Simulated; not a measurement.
# ZnAg: under pressure, part 2 of 4

Aim: for ZnAg, put it under pressure.

DFT LDA, scalar-relativistic, plane waves, PAW. The steps go on from the part before.

## 4. Elastic constants at 2 GPa

input.yaml

```yaml
crystal:
  lattice:
    - [3.062115038, 0.0, 0.0]
    - [0.0, 3.062115038, 0.0]
    - [0.0, 0.0, 3.062115038]
  atoms:
    - { symbol: Zn, position: [0.5, 0.5, 0.5] }
    - { symbol: Ag, position: [0.0, 0.0, 0.0] }
basis:
  ecutwfc: 420
kpoints:
  mp_grid: { grid: [14, 14, 14] }
hamiltonian:
  xc: lda
scf:
  occupations: { method: fermi_dirac, width: 0.15 }
output:
  forces: true
  stress: true
  eigenvalues: true
elastic:
  mode: relaxed_ion
  amplitude: 0.005
```

On the command line:

```console
$ dft run input.yaml --threads 1 --pin off --max-ram 3072MiB --backend cpu --events-out ev --progress --plain --runs-dir out
```

Output:

```text
Warning: RAYON_NUM_THREADS=1 ignored (pool sized by the plan → 1); use --threads N
band count auto-derived: 21 (N_el = 31.0; filled up to band 16; 20 by the electrons, moments and atoms)
Engine: dft, aarch64-unknown-linux-gnu
Pseudopotentials: kind: paw
Pseudopotential: Zn, paw, valence charge 12, recommended cutoff 420 eV (normal), Zn.paw
Pseudopotential: Ag, paw, valence charge 19, recommended cutoff 420 eV (normal), Ag.paw
Functional definition: SPW92
  exchange = slater_x
  correlation = pw_c
Crystal: 2 atoms, lattice volume = 28.712 Å³
Basis set: ecut = 420 eV, 587 PW (Γ)
Bands: 21, of which v1, the nominal top of the filled ones, is band 16 counted from 1 (15 counted from 0)
Symmetry: 48 space group operations
Space group: Pm-3m (ITA 221), of the structure as read, at distance tolerance 3.1e-5 Å
k-points: 120 of 2744
Non-local potential: Zn, projectors of the file, l = 0: 2, l = 1: 2, l = 2: 3, l = 3: 1
Non-local potential: Ag, projectors of the file, l = 0: 3, l = 1: 2, l = 2: 2, l = 3: 1
PAW form: soft (Blöchl's): semilocal exchange-correlation on the pseudo side does not see the compensation charge
PAW frozen core: Zn, regenerated for the run's functional, and the local potential with it (the file was generated under x = pbe(κ = 0.804, μ = 0.2195149727645171), c = pbe(β = 0.06672455060314922))
PAW frozen core: Ag, regenerated for the run's functional, and the local potential with it (the file was generated under x = pbe(κ = 0.804, μ = 0.2195149727645171), c = pbe(β = 0.06672455060314922))
PAW one-centre angular grid: Zn, 590 points (default); XC on 64 Gauss nodes
PAW one-centre angular grid: Ag, 590 points (default); XC on 64 Gauss nodes
Initial density: superposition of atomic densities (neutral atoms: chi_scale 0, normalization atom), corrected by the library's trained network
Initial wavefunctions: pseudopotential atomic-orbital guess
Functional: x = slater, c = lda
SCF iter   1: F=—  HF=-10704.570459 eV  |F-HF|=—  |Δ(HF+E_count)|=         —  Δρ=1.14e-2  dr2=3.02e-2  ethr=1.77e-3  ⟨swp⟩=5.0  Hψ=10449  notcnv=0
preconditioner: auto → none  [metal: Δε(μ)=0.150 eV  Ē_g=14.509 eV  σ=0.150 eV  W_gap=0.24  n_scr=6 (ndim 8)  ℏωp=33.2 eV  f_vac=0.000  D(μ)=0.44/eV (n_scr^D=0)  sad-step TF]
SCF iter   2: F=—  HF=-10704.563081 eV  |F-HF|=—  |Δ(HF+E_count)|=   7.38e-3  Δρ=3.50e-3  dr2=2.26e-3  ethr=9.75e-5  ⟨swp⟩=2.7  Hψ=5056  notcnv=0
SCF iter   3: F=—  HF=-10704.562644 eV  |F-HF|=—  |Δ(HF+E_count)|=   4.37e-4  Δρ=2.36e-3  dr2=6.91e-4  ethr=7.30e-6  ⟨swp⟩=2.1  Hψ=3597  notcnv=0
SCF iter   4: F=—  HF=-10704.562531 eV  |F-HF|=—  |Δ(HF+E_count)|=   1.14e-4  Δρ=7.59e-4  dr2=1.18e-4  ethr=2.23e-6  ⟨swp⟩=2.0  Hψ=3822  notcnv=0
SCF iter   5: F=—  HF=-10704.562493 eV  |F-HF|=—  |Δ(HF+E_count)|=   3.75e-5  Δρ=3.14e-4  dr2=1.91e-5  ethr=3.80e-7  ⟨swp⟩=2.0  Hψ=3147  notcnv=0
SCF iter   6: F=—  HF=-10704.562485 eV  |F-HF|=—  |Δ(HF+E_count)|=   8.02e-6  Δρ=7.59e-5  dr2=1.05e-6  ethr=6.15e-8  ⟨swp⟩=2.1  Hψ=3422  notcnv=0
SCF iter   7: F=—  HF=-10704.562480 eV  |F-HF|=—  |Δ(HF+E_count)|=   4.80e-6  Δρ=9.02e-6  dr2=1.46e-8  ethr=3.40e-9  ⟨swp⟩=2.0  Hψ=3742  notcnv=0
SCF iter   8: F=—  HF=-10704.562480 eV  |F-HF|=—  |Δ(HF+E_count)|=   4.05e-9  Δρ=5.23e-7  dr2=5.60e-11  ethr=4.70e-11  ⟨swp⟩=2.0  Hψ=3856  notcnv=0
SCF iter   9: F=—  HF=-10704.562480 eV  |F-HF|=—  |Δ(HF+E_count)|=  7.28e-12  Δρ=2.70e-8  dr2=1.42e-13  ethr=1.81e-13 (applied; sched 1.00e-12)  ⟨swp⟩=2.0  Hψ=4013  notcnv=0  defer=45
SCF iter  10: F=-10704.562480 eV  HF=-10704.562480 eV  |F-HF|=1.82e-12  |Δ(HF+E_count)|=  1.82e-12  Δρ=8.97e-9  dr2=1.42e-14  ethr=1.00e-12  ⟨swp⟩=5.4  Hψ=9131  notcnv=0
SCF 1 converged in 10 iterations: F = -10704.562480 eV  dr2 = 1.42e-14
Crystal: 2 atoms, lattice volume = 28.425 Å³
Basis set: ecut = 420 eV, 547 PW (Γ)
Symmetry: 16 space group operations
k-points: 288 of 2744
Initial density: handed on by an earlier stage of this run
Initial wavefunctions: those handed on with the density
iter 1 solved again at ethr=2.41e-6 eV; its pass at ethr=3.10e-3 eV (dr2=7.49e-4 eV) is discarded
SCF iter   1: F=—  HF=-10704.557695 eV  |F-HF|=—  |Δ(HF+E_count)|=         —  Δρ=1.38e-3  dr2=6.47e-4  ethr=2.41e-6  ⟨swp⟩=1.7  Hψ=31701  notcnv=0  defer=12
preconditioner: auto → none  [metal: Δε(μ)=0.039 eV  Ē_g=14.649 eV  σ=0.150 eV  W_gap=0.07  n_scr=6 (ndim 8)  ℏωp=33.4 eV  f_vac=0.000  D(μ)=0.43/eV (n_scr^D=0)]
SCF iter   2: F=—  HF=-10704.557582 eV  |F-HF|=—  |Δ(HF+E_count)|=   1.13e-4  Δρ=1.11e-3  dr2=2.60e-4  ethr=2.09e-6  ⟨swp⟩=2.4  Hψ=9615  notcnv=0  defer=12
SCF iter   3: F=—  HF=-10704.557509 eV  |F-HF|=—  |Δ(HF+E_count)|=   7.29e-5  Δρ=2.65e-4  dr2=1.02e-5  ethr=8.40e-7  ⟨swp⟩=2.1  Hψ=7804  notcnv=0  defer=12
SCF iter   4: F=—  HF=-10704.557503 eV  |F-HF|=—  |Δ(HF+E_count)|=   5.72e-6  Δρ=1.40e-4  dr2=3.14e-6  ethr=3.28e-8  ⟨swp⟩=2.0  Hψ=9185  notcnv=0  defer=12
SCF iter   5: F=—  HF=-10704.557497 eV  |F-HF|=—  |Δ(HF+E_count)|=   6.20e-6  Δρ=2.03e-5  dr2=3.93e-8  ethr=1.01e-8  ⟨swp⟩=2.0  Hψ=7980  notcnv=0  defer=12
SCF iter   6: F=—  HF=-10704.557497 eV  |F-HF|=—  |Δ(HF+E_count)|=   1.29e-8  Δρ=2.30e-6  dr2=7.15e-10  ethr=1.27e-10  ⟨swp⟩=2.4  Hψ=10134  notcnv=0  defer=12
SCF iter   7: F=—  HF=-10704.557497 eV  |F-HF|=—  |Δ(HF+E_count)|=  1.06e-10  Δρ=2.67e-7  dr2=8.58e-12  ethr=2.31e-12  ⟨swp⟩=2.1  Hψ=10372  notcnv=0  defer=12
SCF iter   8: F=—  HF=-10704.557497 eV  |F-HF|=—  |Δ(HF+E_count)|=  1.82e-12  Δρ=2.65e-8  dr2=1.17e-13  ethr=2.77e-14 (applied; sched 1.00e-12)  ⟨swp⟩=2.3  Hψ=10447  notcnv=0  defer=138
SCF iter   9: F=-10704.557497 eV  HF=-10704.557497 eV  |F-HF|=0.00e0  |Δ(HF+E_count)|=  1.82e-12  Δρ=2.79e-9  dr2=1.62e-15  ethr=1.00e-12  ⟨swp⟩=4.0  Hψ=19197  notcnv=0
SCF 2 converged in 9 iterations: F = -10704.557497 eV  dr2 = 1.62e-15
Crystal: 2 atoms, lattice volume = 28.999 Å³
iter 1 solved again at ethr=2.95e-9 eV; its pass at ethr=3.10e-3 eV (dr2=9.16e-7 eV) is discarded
SCF iter   1: F=—  HF=-10704.564713 eV  |F-HF|=—  |Δ(HF+E_count)|=         —  Δρ=3.54e-4  dr2=9.13e-7  ethr=2.95e-9  ⟨swp⟩=2.2  Hψ=30863  notcnv=0  defer=5
preconditioner: auto → none  [metal: Δε(μ)=0.082 eV  Ē_g=14.478 eV  σ=0.150 eV  W_gap=0.13  n_scr=6 (ndim 8)  ℏωp=33.1 eV  f_vac=0.000  D(μ)=0.44/eV (n_scr^D=0)]
SCF iter   2: F=—  HF=-10704.564726 eV  |F-HF|=—  |Δ(HF+E_count)|=   1.28e-5  Δρ=1.77e-4  dr2=2.23e-7  ethr=2.94e-9  ⟨swp⟩=1.0  Hψ=5911  notcnv=0  defer=5
SCF iter   3: F=—  HF=-10704.564730 eV  |F-HF|=—  |Δ(HF+E_count)|=   4.23e-6  Δρ=3.58e-5  dr2=1.89e-7  ethr=7.19e-10  ⟨swp⟩=2.0  Hψ=10075  notcnv=0  defer=5
SCF iter   4: F=—  HF=-10704.564730 eV  |F-HF|=—  |Δ(HF+E_count)|=   2.77e-8  Δρ=3.88e-6  dr2=7.54e-10  ethr=6.11e-10  ⟨swp⟩=2.1  Hψ=7993  notcnv=0  defer=5
SCF iter   5: F=—  HF=-10704.564730 eV  |F-HF|=—  |Δ(HF+E_count)|=   1.21e-9  Δρ=1.84e-6  dr2=2.10e-10  ethr=2.43e-12  ⟨swp⟩=2.0  Hψ=9842  notcnv=0  defer=5
SCF iter   6: F=—  HF=-10704.564730 eV  |F-HF|=—  |Δ(HF+E_count)|=  1.84e-10  Δρ=6.83e-7  dr2=3.23e-11  ethr=6.78e-13 (applied; sched 1.00e-12)  ⟨swp⟩=2.0  Hψ=9282  notcnv=0  defer=7
SCF iter   7: F=—  HF=-10704.564730 eV  |F-HF|=—  |Δ(HF+E_count)|=  2.36e-11  Δρ=1.21e-7  dr2=1.06e-12  ethr=1.04e-13 (applied; sched 1.00e-12)  ⟨swp⟩=2.0  Hψ=7338  notcnv=0  defer=110
SCF iter   8: F=-10704.564730 eV  HF=-10704.564730 eV  |F-HF|=1.82e-12  |Δ(HF+E_count)|=  1.82e-12  Δρ=1.11e-8  dr2=9.23e-15  ethr=1.00e-12  ⟨swp⟩=3.0  Hψ=22562  notcnv=0
SCF 3 converged in 8 iterations: F = -10704.564730 eV  dr2 = 9.23e-15
Crystal: 2 atoms, lattice volume = 28.856 Å³
SCF iter   1: F=—  HF=-10704.563925 eV  |F-HF|=—  |Δ(HF+E_count)|=         —  Δρ=1.20e-4  dr2=8.55e-8  ethr=1.00e-12  ⟨swp⟩=8.2  Hψ=39240  notcnv=0  defer=3
preconditioner: auto → none  [metal: Δε(μ)=0.049 eV  Ē_g=14.522 eV  σ=0.150 eV  W_gap=0.08  n_scr=6 (ndim 8)  ℏωp=33.2 eV  f_vac=0.000  D(μ)=0.44/eV (n_scr^D=0)]
SCF iter   2: F=—  HF=-10704.563927 eV  |F-HF|=—  |Δ(HF+E_count)|=   1.43e-6  Δρ=5.99e-5  dr2=2.14e-8  ethr=1.00e-12  ⟨swp⟩=1.0  Hψ=8352  notcnv=0  defer=3
SCF iter   3: F=—  HF=-10704.563927 eV  |F-HF|=—  |Δ(HF+E_count)|=   4.75e-7  Δρ=9.33e-8  dr2=2.23e-12  ethr=1.00e-12  ⟨swp⟩=1.0  Hψ=5909  notcnv=0  defer=3
SCF iter   4: F=—  HF=-10704.563927 eV  |F-HF|=—  |Δ(HF+E_count)|=  1.82e-12  Δρ=7.89e-8  dr2=1.71e-12  ethr=1.00e-12  ⟨swp⟩=4.9  Hψ=22001  notcnv=0
SCF iter   5: F=-10704.563927 eV  HF=-10704.563927 eV  |F-HF|=1.82e-12  |Δ(HF+E_count)|=  1.82e-12  Δρ=5.35e-9  dr2=5.05e-15  ethr=1.00e-12  ⟨swp⟩=2.9  Hψ=22968  notcnv=0
SCF 4 converged in 5 iterations: F = -10704.563927 eV  dr2 = 5.05e-15
Crystal: 2 atoms, lattice volume = 28.569 Å³
Basis set: ecut = 420 eV, 579 PW (Γ)
SCF iter   1: F=—  HF=-10704.560346 eV  |F-HF|=—  |Δ(HF+E_count)|=         —  Δρ=6.25e-5  dr2=2.29e-8  ethr=1.00e-12  ⟨swp⟩=8.2  Hψ=39292  notcnv=0  defer=3
preconditioner: auto → none  [metal: Δε(μ)=0.109 eV  Ē_g=14.611 eV  σ=0.150 eV  W_gap=0.18  n_scr=6 (ndim 8)  ℏωp=33.3 eV  f_vac=0.000  D(μ)=0.43/eV (n_scr^D=0)]
SCF iter   2: F=—  HF=-10704.560347 eV  |F-HF|=—  |Δ(HF+E_count)|=   4.32e-7  Δρ=3.12e-5  dr2=5.74e-9  ethr=1.00e-12  ⟨swp⟩=1.0  Hψ=8352  notcnv=0  defer=3
SCF iter   3: F=—  HF=-10704.560347 eV  |F-HF|=—  |Δ(HF+E_count)|=   1.44e-7  Δρ=4.03e-7  dr2=3.44e-11  ethr=1.00e-12  ⟨swp⟩=1.0  Hψ=5966  notcnv=0  defer=3
SCF iter   4: F=-10704.560347 eV  HF=-10704.560347 eV  |F-HF|=0.00e0  |Δ(HF+E_count)|=  1.27e-11  Δρ=1.54e-8  dr2=4.58e-14  ethr=1.00e-12  ⟨swp⟩=3.7  Hψ=25977  notcnv=0
SCF 5 converged in 4 iterations: F = -10704.560347 eV  dr2 = 4.58e-14
Crystal: 2 atoms, lattice volume = 28.711 Å³
Symmetry: 8 space group operations
k-points: 456 of 2744
iter 1 solved again at ethr=5.26e-8 eV; its pass at ethr=3.10e-3 eV (dr2=1.63e-5 eV) is discarded
SCF iter   1: F=—  HF=-10704.561764 eV  |F-HF|=—  |Δ(HF+E_count)|=         —  Δρ=4.36e-4  dr2=1.57e-5  ethr=5.26e-8  ⟨swp⟩=2.5  Hψ=55886  notcnv=0  defer=11
preconditioner: auto → none  [metal: Δε(μ)=0.015 eV  Ē_g=14.569 eV  σ=0.150 eV  W_gap=0.02  n_scr=6 (ndim 8)  ℏωp=33.2 eV  f_vac=0.000  D(μ)=0.44/eV (n_scr^D=0)]
SCF iter   2: F=—  HF=-10704.561767 eV  |F-HF|=—  |Δ(HF+E_count)|=   2.54e-6  Δρ=2.01e-4  dr2=3.08e-6  ethr=5.06e-8  ⟨swp⟩=1.0  Hψ=9364  notcnv=0  defer=11
SCF iter   3: F=—  HF=-10704.561759 eV  |F-HF|=—  |Δ(HF+E_count)|=   7.37e-6  Δρ=2.67e-5  dr2=1.58e-7  ethr=9.94e-9  ⟨swp⟩=2.4  Hψ=16409  notcnv=0  defer=11
SCF iter   4: F=—  HF=-10704.561759 eV  |F-HF|=—  |Δ(HF+E_count)|=   3.02e-8  Δρ=1.47e-5  dr2=4.08e-8  ethr=5.11e-10  ⟨swp⟩=2.0  Hψ=14591  notcnv=0  defer=11
SCF iter   5: F=—  HF=-10704.561759 eV  |F-HF|=—  |Δ(HF+E_count)|=   8.55e-9  Δρ=5.68e-6  dr2=6.67e-9  ethr=1.32e-10  ⟨swp⟩=2.3  Hψ=14569  notcnv=0  defer=11
SCF iter   6: F=—  HF=-10704.561759 eV  |F-HF|=—  |Δ(HF+E_count)|=   1.36e-9  Δρ=1.21e-6  dr2=2.47e-10  ethr=2.15e-11  ⟨swp⟩=2.1  Hψ=12060  notcnv=0  defer=11
SCF iter   7: F=—  HF=-10704.561759 eV  |F-HF|=—  |Δ(HF+E_count)|=  1.64e-11  Δρ=1.83e-7  dr2=3.42e-12  ethr=7.95e-13 (applied; sched 1.00e-12)  ⟨swp⟩=2.4  Hψ=14311  notcnv=0  defer=12
SCF iter   8: F=-10704.561759 eV  HF=-10704.561759 eV  |F-HF|=1.82e-12  |Δ(HF+E_count)|=  1.82e-12  Δρ=1.31e-8  dr2=1.60e-14  ethr=1.00e-12  ⟨swp⟩=3.1  Hψ=39098  notcnv=0
SCF 6 converged in 8 iterations: F = -10704.561759 eV  dr2 = 1.60e-14
iter 1 solved again at ethr=9.80e-10 eV; its pass at ethr=3.10e-3 eV (dr2=3.04e-7 eV) is discarded
SCF iter   1: F=—  HF=-10704.561753 eV  |F-HF|=—  |Δ(HF+E_count)|=         —  Δρ=2.06e-4  dr2=3.07e-7  ethr=9.80e-10  ⟨swp⟩=2.0  Hψ=48006  notcnv=0  defer=4
SCF iter   2: F=—  HF=-10704.561758 eV  |F-HF|=—  |Δ(HF+E_count)|=   4.35e-6  Δρ=1.03e-4  dr2=8.47e-8  ethr=9.80e-10  ⟨swp⟩=1.0  Hψ=9366  notcnv=0  defer=4
SCF iter   3: F=—  HF=-10704.561759 eV  |F-HF|=—  |Δ(HF+E_count)|=   1.44e-6  Δρ=2.67e-5  dr2=1.18e-7  ethr=2.73e-10  ⟨swp⟩=2.0  Hψ=15733  notcnv=0  defer=4
SCF iter   4: F=—  HF=-10704.561759 eV  |F-HF|=—  |Δ(HF+E_count)|=   4.62e-9  Δρ=1.98e-6  dr2=1.53e-10  ethr=2.73e-10  ⟨swp⟩=2.0  Hψ=14270  notcnv=0  defer=4
SCF iter   5: F=—  HF=-10704.561759 eV  |F-HF|=—  |Δ(HF+E_count)|=  3.55e-10  Δρ=7.06e-7  dr2=3.18e-11  ethr=4.93e-13 (applied; sched 1.00e-12)  ⟨swp⟩=2.0  Hψ=16468  notcnv=0  defer=9
SCF iter   6: F=—  HF=-10704.561759 eV  |F-HF|=—  |Δ(HF+E_count)|=  2.73e-11  Δρ=3.06e-7  dr2=6.51e-12  ethr=1.03e-13 (applied; sched 1.00e-12)  ⟨swp⟩=2.0  Hψ=11202  notcnv=0  defer=166
SCF iter   7: F=—  HF=-10704.561759 eV  |F-HF|=—  |Δ(HF+E_count)|=  3.64e-12  Δρ=6.71e-8  dr2=3.39e-13  ethr=2.10e-14 (applied; sched 1.00e-12)  ⟨swp⟩=2.1  Hψ=11706  notcnv=0  defer=208
SCF iter   8: F=-10704.561759 eV  HF=-10704.561759 eV  |F-HF|=3.64e-12  |Δ(HF+E_count)|=    0.00e0  Δρ=7.68e-9  dr2=5.10e-15  ethr=1.00e-12  ⟨swp⟩=4.0  Hψ=30482  notcnv=0
SCF 7 converged in 8 iterations: F = -10704.561759 eV  dr2 = 5.10e-15
SCF iter   1: F=—  HF=-10704.562298 eV  |F-HF|=—  |Δ(HF+E_count)|=         —  Δρ=8.94e-5  dr2=4.72e-8  ethr=1.00e-12  ⟨swp⟩=8.1  Hψ=60411  notcnv=0  defer=2
preconditioner: auto → none  [metal: Δε(μ)=0.090 eV  Ē_g=14.566 eV  σ=0.150 eV  W_gap=0.15  n_scr=6 (ndim 8)  ℏωp=33.2 eV  f_vac=0.000  D(μ)=0.44/eV (n_scr^D=0)]
SCF iter   2: F=—  HF=-10704.562299 eV  |F-HF|=—  |Δ(HF+E_count)|=   7.95e-7  Δρ=4.47e-5  dr2=1.18e-8  ethr=1.00e-12  ⟨swp⟩=1.0  Hψ=13224  notcnv=0  defer=2
SCF iter   3: F=—  HF=-10704.562299 eV  |F-HF|=—  |Δ(HF+E_count)|=   2.65e-7  Δρ=1.04e-7  dr2=1.91e-12  ethr=1.00e-12  ⟨swp⟩=1.0  Hψ=9366  notcnv=0  defer=2
SCF iter   4: F=—  HF=-10704.562299 eV  |F-HF|=—  |Δ(HF+E_count)|=  3.64e-12  Δρ=7.14e-8  dr2=8.50e-13  ethr=1.00e-12  ⟨swp⟩=4.9  Hψ=34642  notcnv=0
SCF iter   5: F=-10704.562299 eV  HF=-10704.562299 eV  |F-HF|=1.82e-12  |Δ(HF+E_count)|=    0.00e0  Δρ=3.75e-9  dr2=3.53e-15  ethr=1.00e-12  ⟨swp⟩=3.0  Hψ=37240  notcnv=0
SCF 8 converged in 5 iterations: F = -10704.562299 eV  dr2 = 3.53e-15
SCF iter   1: F=—  HF=-10704.562298 eV  |F-HF|=—  |Δ(HF+E_count)|=         —  Δρ=8.94e-5  dr2=4.72e-8  ethr=1.00e-12  ⟨swp⟩=8.5  Hψ=63985  notcnv=0  defer=3
SCF iter   2: F=—  HF=-10704.562299 eV  |F-HF|=—  |Δ(HF+E_count)|=   7.95e-7  Δρ=4.47e-5  dr2=1.18e-8  ethr=1.00e-12  ⟨swp⟩=1.0  Hψ=13224  notcnv=0  defer=3
SCF iter   3: F=—  HF=-10704.562299 eV  |F-HF|=—  |Δ(HF+E_count)|=   2.65e-7  Δρ=9.68e-8  dr2=1.74e-12  ethr=1.00e-12  ⟨swp⟩=1.0  Hψ=9366  notcnv=0  defer=3
SCF iter   4: F=—  HF=-10704.562299 eV  |F-HF|=—  |Δ(HF+E_count)|=  3.64e-12  Δρ=6.63e-8  dr2=7.75e-13  ethr=1.00e-12  ⟨swp⟩=4.9  Hψ=34332  notcnv=0
SCF iter   5: F=-10704.562299 eV  HF=-10704.562299 eV  |F-HF|=3.64e-12  |Δ(HF+E_count)|=  1.82e-12  Δρ=2.63e-9  dr2=1.58e-15  ethr=1.00e-12  ⟨swp⟩=3.0  Hψ=37191  notcnv=0
SCF 9 converged in 5 iterations: F = -10704.562299 eV  dr2 = 1.58e-15
SCF converged after 10 iterations
Free energy (F): -10704.562480 eV
Harris-Foulkes:  -10704.562480 eV  (|F-HF|=1.82e-12)
Internal energy: -10704.529407 eV  (E = F + TS)
E sigma→0 (E₀):  -10704.545944 eV
Entropy (-TS):   -0.033073 eV (-16.536 meV/atom)
Fermi energy:    16.543911 eV
--- Per-component energies (eV) ---
  E_band       = -154.586497
  E_kinetic    = 661.177140
  E_local      = -3569.602997  (includes V_loc(G=0)·N_el)
  E_nonlocal   = 699.671731
  E_hartree    = 1575.693359
  E_xc         = -321.511113
  E_vxc        = -291.099575  (∫ρ·V_xc dr)
  E_paw        = -5523.459341  (= ΣΔE_a)
  E_vpaw       = -806.119427  (= ΣTr[D̂ρ^β])
  E_aug_tail   = -0.000078  (compensation charges beyond the density's cutoff)
  E_ewald      = -4228.780057
  E_core_change = 2.281949  (= ΣΔE_core)
  E_smearing   = -0.033073  (= −TS)
  E_closure    = 0.000000  (closes the sum)
  Σ components = -10704.562480   (vs F -10704.562480, Δ=0.00e0)
--- Forces (eV/Å), atoms counted from 1 ---
  atom   1  Zn     0.00000000    -0.00000000     0.00000000
  atom   2  Ag    -0.00000000    -0.00000000     0.00000000
  max |Σ_I F_I| component: 3.19e-29 eV/Å
--- Stress (GPa, compression-positive) ---
        1.990683       0.000000       0.000000
       -0.000000       1.990683       0.000000
        0.000000       0.000000       1.990683
  P = ⅓ Tr σ = 1.9907 GPa (19.907 kbar)
--- Band table (eV; the first three rows and the last of 120) ---
  k-point 0: bands = ["-76.2179", "-39.7370", "-39.7370", "-39.7370", "6.2648", "8.1535", "8.1535", "8.9188", "8.9188", "8.9188", "10.7643", "10.7643", "12.0543", "12.0543", "12.0543", "21.9669", "21.9669", "21.9669", "27.8593", "28.2671", "28.2671"]
  k-point 1: bands = ["-76.2178", "-39.7392", "-39.7368", "-39.7368", "6.3555", "8.1744", "8.1821", "8.9176", "8.9176", "8.9275", "10.7475", "10.7850", "11.9987", "11.9987", "12.0454", "21.2681", "22.1264", "22.1264", "28.0116", "28.2466", "28.9643"]
  k-point 2: bands = ["-76.2175", "-39.7454", "-39.7364", "-39.7364", "6.6233", "8.2347", "8.2628", "8.9146", "8.9146", "8.9521", "10.6988", "10.8442", "11.8474", "11.8474", "12.0201", "19.7893", "22.5893", "22.5893", "28.0782", "28.1862", "30.8279"]
  k-point 119: bands = ["-76.2108", "-39.7735", "-39.7735", "-39.7735", "8.6076", "8.6076", "8.6076", "9.3112", "9.3112", "9.7831", "9.7831", "9.7831", "12.4902", "12.4902", "18.3774", "20.7623", "20.7623", "20.7623", "21.6146", "21.6146", "21.6146"]
--- Elastic constants: 2 strain directions × 4 members + reference (group order 48) ---
  dense FFT box of the reference and of every strained cell: 24×24×24
  strains applied: 11, 23; error gains: componentwise 1.00 (the most a stress slope's error grows in a printed constant), spectral 1.73 (1 for all six strains in a standard setting)
  C = ∂σ_k/∂η_j (tension-positive GPa; Voigt order 11 22 33 23 13 12):
       152.152    137.204    137.204     -0.000     -0.000     -0.000
       137.204    152.152    137.204     -0.000     -0.000     -0.000
       137.204    137.204    152.152     -0.000     -0.000     -0.000
        -0.000      0.000     -0.000     79.262      0.000     -0.000
         0.000      0.000     -0.000     -0.000     79.262     -0.000
         0.000     -0.000      0.000      0.000      0.000     79.262
  reference stress σ⁰ (GPa):     -1.991     -1.991     -1.991     -0.000     -0.000     -0.000
  C* (energy form; C + prestress term) asymmetry max|C*_kj − C*_jk| = 5.684e-14 GPa — a small one proves nothing (zero by symmetry where the batch's group is 432, −43m or m−3m); a large one is finite-difference/SCF noise where every solve meets its electron count
  moduli (Voigt/Reuss/Hill, GPa): K = 142.19/142.19/142.19   G = 50.55/16.37/33.46   E = 93.07   ν = 0.391
  mechanically stable: yes (min eigenvalue of sym C = 14.95 GPa)
  strain η (Voigt 11):  stress-route row diagonal C_11 = 152.15 GPa, energy-path curvature d²(F+E_count+ΔE)/dδ²/Ω₀ = 152.26 GPa
    cells at ±δ against ±2δ: C11 152.19 and 152.32 GPa, apart by 0.08 % of the column's largest entry
         δ    σ_11 (GPa)             F (eV)   n_scf  n_hpsi   n_pw
    -1.000e-2      -3.5927      -10704.5574971       9  121057    572   relax 0 steps, max|allowed force component| 0.00e0 eV/Å
    -5.000e-3      -2.7717      -10704.5603469       4   84199    579   relax 0 steps, max|allowed force component| 1.26e-29 eV/Å
     5.000e-3      -1.2497      -10704.5639273       5  103090    587   relax 0 steps, max|allowed force component| 1.10e-29 eV/Å
     1.000e-2      -0.5463      -10704.5647302       8  108486    587   relax 0 steps, max|allowed force component| 1.58e-30 eV/Å
  strain η (Voigt 23):  stress-route row diagonal C_44 = 79.26 GPa, energy-path curvature d²(F+E_count+ΔE)/dδ²/Ω₀ = 80.39 GPa
    cells at ±δ against ±2δ: C44 79.25 and 79.20 GPa, apart by 0.06 % of the column's largest entry
         δ    σ_23 (GPa)             F (eV)   n_scf  n_hpsi   n_pw
    -1.000e-2      -0.7920      -10704.5617591       8  183586    579   relax 0 steps, max|allowed force component| 1.03e-29 eV/Å
    -5.000e-3      -0.3962      -10704.5622988       5  165410    587   relax 0 steps, max|allowed force component| 3.55e-30 eV/Å
     5.000e-3       0.3962      -10704.5622988       5  162191    587   relax 0 steps, max|allowed force component| 3.55e-30 eV/Å
     1.000e-2       0.7920      -10704.5617591       8  164539    579   relax 0 steps, max|allowed force component| 9.94e-29 eV/Å
```

Run time: 1.8 min. Hardware: 1 thread of Arm Neoverse V1, shared host; peak memory 0.52 GiB.

The cell stands under 2.0 GPa, so these are stress–strain coefficients at that pressure.

What follows for a polycrystal (Hill averages; density 10.020 g/cm³):

| quantity | value |
| --- | --- |
| bulk modulus B | 142.2 GPa |
| shear modulus G | 33.5 GPa |
| B/G | 4.25 |
| universal anisotropy index | 10.44 |
| sound speeds v_l, v_t | 4318, 1827 m/s |
| Debye temperature Θ | 253 K |

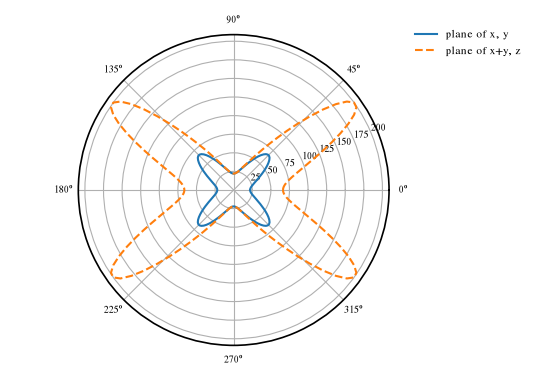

Young's modulus (GPa, as the radius) by direction in planes through the Cartesian axes; the angle runs from the first direction named to the second, and planes that repeat another are left out.

[end of part 2 of 4]
